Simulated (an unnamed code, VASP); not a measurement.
**AlN: VASP beside the unnamed code**

Aim: how closely do two programs agree when they are given the same cell, functional and k mesh?

Method: plane waves, with VASP 6.6.1 beside it; single point at PBEsol, in the unnamed code.

## 1. Set-up

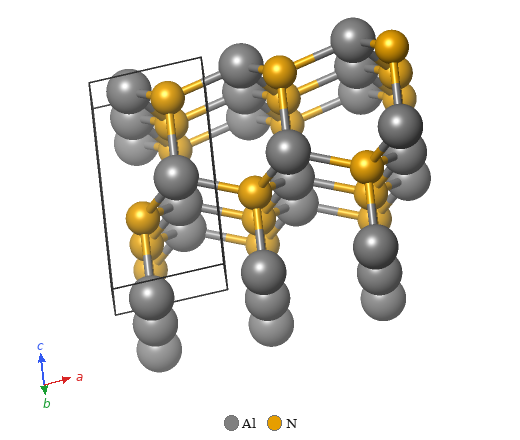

Start, viewed from a free direction; aluminium grey, nitrogen orange. 3×3×1 cells are drawn. Some periodic images of atoms are drawn too.

## 2. VASP: single point, PBEsol

With cell and atoms fixed, the geometry can't cause a difference; cores, projectors, grids and the points listed under the comparison can.

Lines of VASP's logs that name or quote its potential files are left out.

The input, INCAR:

```
SYSTEM = AlN
PREC = Accurate
ENCUT = 520
EDIFF = 1E-05
NELM = 100
ISMEAR = 0
SIGMA = 0.05
LREAL = .FALSE.
ALGO = Normal
GGA = PS
NBANDS = 14
LORBIT = 11
LWAVE = .FALSE.
LCHARG = .FALSE.
KPAR = 8
```

The input, POSCAR:

```
AlN
1.0
    3.1110000000      0.0000000000      0.0000000000
   -1.5555000000      2.6942050312      0.0000000000
    0.0000000000      0.0000000000      4.9780000000
Al N
2 2
Direct
    0.6666666667      0.3333333333      0.5000000000
    0.3333333333      0.6666666667      0.0000000000
    0.6666666667      0.3333333333      0.8850000000
    0.3333333333      0.6666666667      0.3850000000
```

The input, KPOINTS:

```
Automatic mesh
0
Gamma
12 12 6
0 0 0
```

PAW data sets: Al and N (PBE family, release 64).

Launch:

```bash
mpirun -np 8 vasp_std
```

Numbers of over 12 decimals in the logs are rounded to 6 here.

The log of the run:

```text
[banner, memory and clock lines left out]
running    8 mpi-ranks, on    1 nodes
 distrk:  each k-point on    1 cores,    8 groups
 distr:  one band on    1 cores,    1 groups

 POSCAR found type information on POSCAR AlN
 POSCAR found :  2 types and       4 ions
|                                                                             |
|           W    W    AA    RRRRR   N    N  II  N    N   GGGG   !!!           |
|           W    W   A  A   R    R  NN   N  II  NN   N  G    G  !!!           |
|           W    W  A    A  R    R  N N  N  II  N N  N  G       !!!           |
|           W WW W  AAAAAA  RRRRR   N  N N  II  N  N N  G  GGG   !            |
|           WW  WW  A    A  R   R   N   NN  II  N   NN  G    G                |
|           W    W  A    A  R    R  N    N  II  N    N   GGGG   !!!           |
|                                                                             |
|     For optimal performance we recommend to set                             |
|       NCORE = 2 up to number-of-cores-per-socket                            |
|     NCORE specifies how many cores store one orbital (NPAR=cpu/NCORE).      |
|     This setting can greatly improve the performance of VASP for DFT.       |
|     The default, NCORE=1 might be grossly inefficient on modern             |
|     multi-core architectures or massively parallel machines. Do your        |
|     Unfortunately you need to use the default for GW and RPA                |
|     calculations (for HF NCORE is supported but not extensively tested      |
|     yet).                                                                   |
|                                                                             |

|                                                                             |
|               ----> ADVICE to this user running VASP <----                  |
|                                                                             |
|     You enforced a specific xc type in the INCAR file but a different       |
|     [... a line on the potential file left out ...]
|     I HOPE YOU KNOW WHAT YOU ARE DOING!                                     |
|                                                                             |

 LDA part: xc-table for (Slater+PW92), standard interpolation
 POSCAR, INCAR and KPOINTS ok, starting setup
 FFT: planning ... GRIDC
 FFT: planning ... GRID_SOFT
 FFT: planning ... GRID
 WAVECAR not read
 entering main loop
       N       E                     dE             d eps       ncg     rms          rms(c)
DAV:   1     0.447276510580E+02    0.44728E+02   -0.73937E+03  2128   0.102E+03
DAV:   2    -0.319017658973E+02   -0.76629E+02   -0.69767E+02  2984   0.202E+02
DAV:   3    -0.357386194430E+02   -0.38369E+01   -0.38196E+01  2908   0.467E+01
DAV:   4    -0.357655452301E+02   -0.26926E-01   -0.26923E-01  2344   0.455E+00
DAV:   5    -0.357658809743E+02   -0.33574E-03   -0.33571E-03  2884   0.516E-01    0.117E+01
DAV:   6    -0.313551125376E+02    0.44108E+01   -0.11923E+01  2698   0.256E+01    0.425E+00
DAV:   7    -0.313462865388E+02    0.88260E-02   -0.74141E-01  2374   0.592E+00    0.288E+00
DAV:   8    -0.313155424687E+02    0.30744E-01   -0.89736E-02  2512   0.269E+00    0.546E-01
DAV:   9    -0.313092200400E+02    0.63224E-02   -0.21023E-02  2836   0.106E+00    0.250E-01
DAV:  10    -0.313096024278E+02   -0.38239E-03   -0.16620E-03  2422   0.286E-01    0.162E-01
DAV:  11    -0.313095228063E+02    0.79622E-04   -0.14847E-04  2782   0.947E-02    0.347E-02
DAV:  12    -0.313095212950E+02    0.15113E-05   -0.58711E-06  1614   0.222E-02
   1 F= -.31309521E+02 E0= -.31309521E+02  d E =-.115183E-12
```

Parts of OUTCAR (step 2):

```text
ion  position               nearest neighbor table
   1  0.667  0.333  0.500-   4 1.89   4 1.89   4 1.89   3 1.92   2 3.07   2 3.07   2 3.07   2 3.07
                             2 3.07   2 3.07
   2  0.333  0.667  0.000-   3 1.89   3 1.89   3 1.89   4 1.92   1 3.07   1 3.07   1 3.07   1 3.07
                             1 3.07   1 3.07
   3  0.667  0.333  0.885-   2 1.89   2 1.89   2 1.89   1 1.92
   4  0.333  0.667  0.385-   1 1.89   1 1.89   1 1.89   2 1.92

  LATTYP: Found a hexagonal cell.
 ALAT       =     3.1110000000
 C/A-ratio  =     1.6001285760

 Subroutine GETGRP returns: Found 12 space group operations
 (whereof  6 operations were pure point group operations)

The static configuration has the point symmetry C_3v.
 The point group associated with its full space group is C_6v.

 Found     76 irreducible k-points:

   k-points           NKPTS =     76   k-points in BZ     NKDIM =     76   number of bands    NBANDS=     14

   dimension x,y,z NGX =    24 NGY =   24 NGZ =   40
   dimension x,y,z NGXF=    48 NGYF=   48 NGZF=   80

   ENCUT  =  520.0 eV  38.22 Ry    6.18 a.u.   5.78  5.78  9.26*2*pi/ulx,y,z

   NELECT =      16.0000    total number of electrons

 k-points in reciprocal lattice and weights: Automatic mesh
   0.00000000  0.00000000  0.00000000       0.001
   0.08333333  0.00000000  0.00000000       0.007
   0.16666667  0.00000000  0.00000000       0.007
   0.25000000 -0.00000000  0.00000000       0.007
   0.33333333 -0.00000000  0.00000000       0.007
   0.41666667  0.00000000  0.00000000       0.007
   0.50000000 -0.00000000  0.00000000       0.003
   0.08333333  0.08333333  0.00000000       0.007
   0.16666667  0.08333333  0.00000000       0.014
[...]
0.33333333  0.25000000  0.50000000       0.014
   0.33333333  0.33333333  0.50000000       0.002

 average (electrostatic) potential at core
       1 -71.3548       2 -71.3548       3 -59.9877       4 -59.9877

 E-fermi :   6.3484

 k-point     1 :       0.0000    0.0000    0.0000
  band No.  band energies     occupation
    ...
      4       5.1779      2.00000
      5       5.1779      2.00000
      6       5.8337      2.00000
      7       5.8337      2.00000
      8       6.1278      2.00000
      9      10.2180      0.00000
     10      12.6587      0.00000
     11      16.6291      0.00000
     12      17.1093      0.00000
     13      17.1093      0.00000
    ...

 k-point     2 :       0.0833    0.0000    0.0000
  band No.  band energies     occupation
    ...
      4       4.7621      2.00000
      5       5.0600      2.00000
      6       5.4200      2.00000
      7       5.8214      2.00000
      8       6.0877      2.00000
      9      10.6360      0.00000
     10      13.0274      0.00000
     11      16.2558      0.00000
     12      16.4888      0.00000
     13      17.3676      0.00000
    ...

 k-point     3 :       0.1667    0.0000    0.0000
  band No.  band energies     occupation
    ...
      4       3.7491      2.00000
      5       4.5423      2.00000
      6       4.7834      2.00000
      7       5.7556      2.00000
      8       5.9498      2.00000
      9      11.4865      0.00000
     10      13.7113      0.00000
     11      15.1692      0.00000
     12      15.7403      0.00000
     13      18.0676      0.00000
    ...

  Total        0.3022786      0.3022786     -0.2164278      0.0000000     -0.0000000      0.0000000
  in kB       11.6073338     11.6073338     -8.3107107      0.0000000     -0.0000000      0.0000000
  external PRESSURE =       4.9679856 kB  Pullay stress =       0.0000000 kB

  energy-cutoff  :      520.00
  volume of cell :       41.72
      direct lattice vectors                 reciprocal lattice vectors
     3.111000000  0.000000000  0.000000000     0.321440051  0.185583500  0.000000000
    -1.555500000  2.694205031  0.000000000     0.000000000  0.371167000  0.000000000
     0.000000000  0.000000000  4.978000000     0.000000000  0.000000000  0.200883889

 POSITION                                       TOTAL-FORCE (eV/Angst)
 -----------------------------------------------------------------------------------
      1.55550      0.89807      2.48900         0.000000      0.000000      0.177939
     -0.00000      1.79614      0.00000        -0.000000     -0.000000      0.177939
      1.55550      0.89807      4.40553         0.000000     -0.000000     -0.177939
     -0.00000      1.79614      1.91653        -0.000000      0.000000     -0.177939
 -----------------------------------------------------------------------------------
    total drift:                               -0.000000      0.000000      0.000662

  FREE ENERGIE OF THE ION-ELECTRON SYSTEM (eV)
  ---------------------------------------------------
  free  energy   TOTEN  =       -31.3095212950 eV

  energy  without entropy=      -31.3095212950  energy(sigma->0) =      -31.30952129

 total charge
# of ion       s       p       d       tot
------------------------------------------
    1        0.369   0.443   0.000   0.812
    2        0.369   0.443   0.000   0.812
    3        1.217   2.628   0.000   3.846
    4        1.217   2.628   0.000   3.846
--------------------------------------------------
tot          3.173   6.142   0.000   9.315

[... 3 further parts left out ...]
```

The run ends at a pressure of 0.50 GPa, with forces up to 0.18 eV/Å.

## 3. The unnamed code: single point, PBEsol

The unnamed code runs on its default PAW (the set named soft_2) files.

The same cell, functional, mesh and smearing now go to the unnamed code, which takes its cutoff from its data sets.

The input, input.yaml:

```yaml
crystal:
  lattice:
    - [3.111, 0.0, 0.0]
    - [-1.5555, 2.6942050312, 0.0]
    - [0.0, 0.0, 4.978]
  atoms:
    - { symbol: Al, position: [0.6666666667, 0.3333333333, 0.5] }
    - { symbol: Al, position: [0.3333333333, 0.6666666667, 0.0] }
    - { symbol: "N", position: [0.6666666667, 0.3333333333, 0.885] }
    - { symbol: "N", position: [0.3333333333, 0.6666666667, 0.385] }
hamiltonian:
  xc: pbesol
  pseudopotentials: { kind: paw }
kpoints:
  mp_grid: { grid: [12, 12, 6] }
scf:
  occupations: { method: gaussian, width: 0.05 }
  n_extra_bands: 5
output:
  forces: true
  stress: true
  eigenvalues: true
```

Launch:

```bash
dft run input.yaml --threads 2 --pin off --max-ram 4608MiB --backend cpu --events-out ev --progress --plain --runs-dir out
```

The log of the run:

```text
scf.n_extra_bands = 5 over 8 filled bands (N_el = 16.0): the run solves 13 bands
Engine: dft, x86_64-unknown-linux-gnu
Pseudopotentials: kind: paw
Pseudopotential: Al, paw, valence charge 3, recommended cutoff 420 eV (normal), Al.paw
Pseudopotential: N, paw, valence charge 5, recommended cutoff 420 eV (normal), N.paw
Functional definition: PBEsol
  exchange = pbesol_x
  correlation = pbesol_c
Crystal: 4 atoms, lattice volume = 41.724 Å³
Basis set: ecut = 420 eV, 809 PW (Γ), exchange–correlation on 48×48×72 points (8 copies of the dense FFT grid, shifted against one another)
Bands: 13, of which v1, the nominal top of the filled ones, is band 8 counted from 1 (7 counted from 0)
Symmetry: 12 space group operations
Space group: P63mc (ITA 186), of the structure as read, at distance tolerance 3.5e-5 Å
k-points: 76 of 864 (time reversal used)
Non-local potential: Al, projectors of the file, l = 0: 2, l = 1: 2, l = 2: 1
Non-local potential: N, projectors of the file, l = 0: 2, l = 1: 2, l = 2: 1
PAW form: soft (Blöchl's): semilocal exchange-correlation on the pseudo side does not see the compensation charge
PAW frozen core: Al, regenerated for the run's functional, and the local potential with it (the file was generated under x = pbe(κ = 0.804, μ = 0.219515), c = pbe(β = 0.066725))
PAW frozen core: N, regenerated for the run's functional, and the local potential with it (the file was generated under x = pbe(κ = 0.804, μ = 0.219515), c = pbe(β = 0.066725))
PAW one-centre angular grid: Al, 110 points (default); XC on 64 Gauss nodes
PAW one-centre angular grid: N, 110 points (default); XC on 64 Gauss nodes
Initial density: superposition of atomic densities (neutral atoms: chi_scale 0, normalization atom), corrected by the library's trained network
Initial wavefunctions: pseudopotential atomic-orbital guess
Functional: x = pbesol(κ = 0.804, μ = 0.123457), c = pbesol(β = 0.046)
SCF iter   1: F=—  HF=-1811.927656 eV  |F-HF|=—  |Δ(HF+E_count)|=         —  Δρ=1.04e-2  dr2=4.78e-2  ethr=1.77e-3  ⟨swp⟩=5.4  Hψ=6240  notcnv=0
preconditioner: auto → none  [insulator: Δε(μ)=3.994 eV  Ē_g=13.633 eV  σ=0.050 eV  W_gap=1.00  n_scr=2 (ndim 8)  ℏωp=23.0 eV  f_vac=0.000  D(μ)=0.00/eV (n_scr^D=0)  ε∞_Penn≈3.8]
SCF iter   2: F=—  HF=-1811.914264 eV  |F-HF|=—  |Δ(HF+E_count)|=   1.34e-2  Δρ=1.71e-3  dr2=1.48e-3  ethr=2.99e-4  ⟨swp⟩=2.9  Hψ=2221  notcnv=0  defer=62
SCF iter   3: F=—  HF=-1811.913911 eV  |F-HF|=—  |Δ(HF+E_count)|=   3.53e-4  Δρ=4.65e-4  dr2=4.72e-5  ethr=9.26e-6  ⟨swp⟩=2.7  Hψ=1528  notcnv=0  defer=66
SCF iter   4: F=—  HF=-1811.913774 eV  |F-HF|=—  |Δ(HF+E_count)|=   1.37e-4  Δρ=1.59e-5  dr2=4.05e-8  ethr=6.25e-10  ⟨swp⟩=7.3  Hψ=6264  notcnv=0
iter 5 did not close the SCF: its close was put off for the readings that it lacked (scf_convergence_deferred on its scf_iter line)
SCF iter   5: F=-1811.913774 eV  HF=-1811.913774 eV  |F-HF|=6.04e-10  |Δ(HF+E_count)|=   1.43e-8  Δρ=2.40e-6  dr2=8.19e-10  ethr=2.53e-10  ⟨swp⟩=2.0  Hψ=1271  notcnv=0
SCF iter   6: F=-1811.913774 eV  HF=-1811.913774 eV  |F-HF|=7.05e-12  |Δ(HF+E_count)|=  7.50e-10  Δρ=2.40e-7  dr2=1.61e-11  ethr=5.12e-12  ⟨swp⟩=1.2  Hψ=2884  notcnv=0
SCF 1 converged in 6 iterations: F = -1811.913774 eV  dr2 = 1.61e-11
  greatest PAW one-centre occupation: 0.785 electrons in one spin orbital (limit 2), on the N atom at site 3 (counted from 0), in its partial waves of l = 0
SCF converged after 6 iterations
Free energy (F): -1811.913774 eV
Harris-Foulkes:  -1811.913774 eV  (|F-HF|=7.05e-12)
Internal energy: -1811.913774 eV  (E = F + TS)
E sigma→0 (E₀):  -1811.913774 eV
Fermi energy:    9.157487 eV
--- Per-component energies (eV) ---
  E_band       = 28.921992
  E_kinetic    = 317.755256
  E_local      = -445.649378  (includes V_loc(G=0)·N_el)
  E_nonlocal   = 111.318361
  E_hartree    = 153.576287
  E_xc         = -201.456435
  E_vxc        = -215.025340  (∫ρ·V_xc dr)
  E_paw        = -1155.517568  (= ΣΔE_a)
  E_vpaw       = -46.629671  (= ΣTr[D̂ρ^β])
  E_aug_tail   = 0.000187  (compensation charges beyond the density's cutoff)
  E_ewald      = -592.034960
  E_core_change = 0.094476  (= ΣΔE_core)
  E_smearing   = -0.000000  (= −TS)
  E_closure    = 0.000000  (closes the sum)
  Σ components = -1811.913774   (vs F -1811.913774, Δ=0.00e0)
--- Forces (eV/Å), atoms counted from 1 ---
  atom   1  Al     0.00000000     0.00000000     0.17660303
  atom   2  Al     0.00000000    -0.00000000     0.17660303
  atom   3  N      0.00000000    -0.00000000    -0.17660475
  atom   4  N     -0.00000000     0.00000000    -0.17660475
  max |Σ_I F_I| component: 3.46e-6 eV/Å
--- Stress (GPa, compression-positive) ---
        1.219469      -0.000000       0.000000
       -0.000000       1.219469       0.000000
        0.000000       0.000000      -0.749864
  P = ⅓ Tr σ = 0.5630 GPa (5.630 kbar)
--- Band table (eV; the first three rows and the last of 76) ---
  k-point 0: bands = [... 4 lower, 6.1703, 6.8261, 6.8261, 7.1207, 11.1943, 13.6448, 17.6162, 18.0985, ... 1 higher]
  k-point 1: bands = [... 4 lower, 6.2121, 6.5012, 6.7795, 6.7795, 11.7005, 13.7135, 17.4362, 18.0676, ... 1 higher]
  k-point 2: bands = [... 4 lower, 6.3270, 6.3270, 6.6546, 6.6546, 12.6633, 13.7816, 17.1435, 18.1051, ... 1 higher]
  k-point 75: bands = [... 4 lower, 3.1366, 3.1366, 6.2936, 6.2936, 14.3773, 14.3773, 14.7572, 14.7572, ... 1 higher]
```

The job ended after 1.5 s (2 threads of Intel Xeon Platinum 8488C (Sapphire Rapids), shared host; peak memory 0.4 GiB).

The run ends at a pressure of 0.56 GPa, with forces up to 0.18 eV/Å.

## 4. Side by side

Known differences besides the PAW data sets themselves: the cutoff is 420 eV in the unnamed code and 520 eV in VASP; the unnamed code makes its cores anew for this functional, VASP keeps those of its PBE data sets; VASP leaves aspherical gradient terms in its spheres out (LASPH is not set), the unnamed code keeps them. Total energies have different zeros and are not compared.

The two programs side by side:

| quantity | unnamed code | VASP | difference |
| --- | --- | --- | --- |
| pressure (GPa) | 0.56 | 0.50 | +0.07 |
| gap on the k mesh (eV) | 4.074 | 4.090 | -0.017 |

Forces (eV/Å; atoms numbered as in POSCAR):

| atom | unnamed code x, y, z | VASP x, y, z |
| --- | --- | --- |
| Al1 | 0.000, 0.000, 0.177 | 0.000, 0.000, 0.178 |
| Al2 | 0.000, 0.000, 0.177 | 0.000, 0.000, 0.178 |
| N3 | 0.000, 0.000, -0.177 | 0.000, 0.000, -0.178 |
| N4 | 0.000, 0.000, -0.177 | 0.000, 0.000, -0.178 |

The forces differ by 0.8 meV/Å r.m.s., which is 0.7 % of the r.m.s. force of 0.10 eV/Å (both taken over all components). The unnamed code's pressure holds a Pulay correction of 0.52 GPa; VASP's holds none.

## 5. What came out

```
r.m.s. force difference (single point, PBEsol) : 0.77 meV/Å
```

What this shows: The r.m.s. force difference is 0.77 meV/Å (single point, PBEsol), within the 12 meV/Å picked in this series as the mark of a large difference. 1 further run on this material is not shown. Differences of this kind measure data sets and numerical settings, not the functional's error against experiment.

[Lines on the potential files, build, host, timing and source positions are cut from VASP's logs without a mark.]

[Logs are printed without paths, hosts, clocks, repeated set-up lines and the standing remarks that a program may print on its own settings, such as how far it seeks lower states.]

[Hosts, paths, dates, database ids (printed as entryN), source tags and the programs' standing remarks are cut or masked in the printed files.]
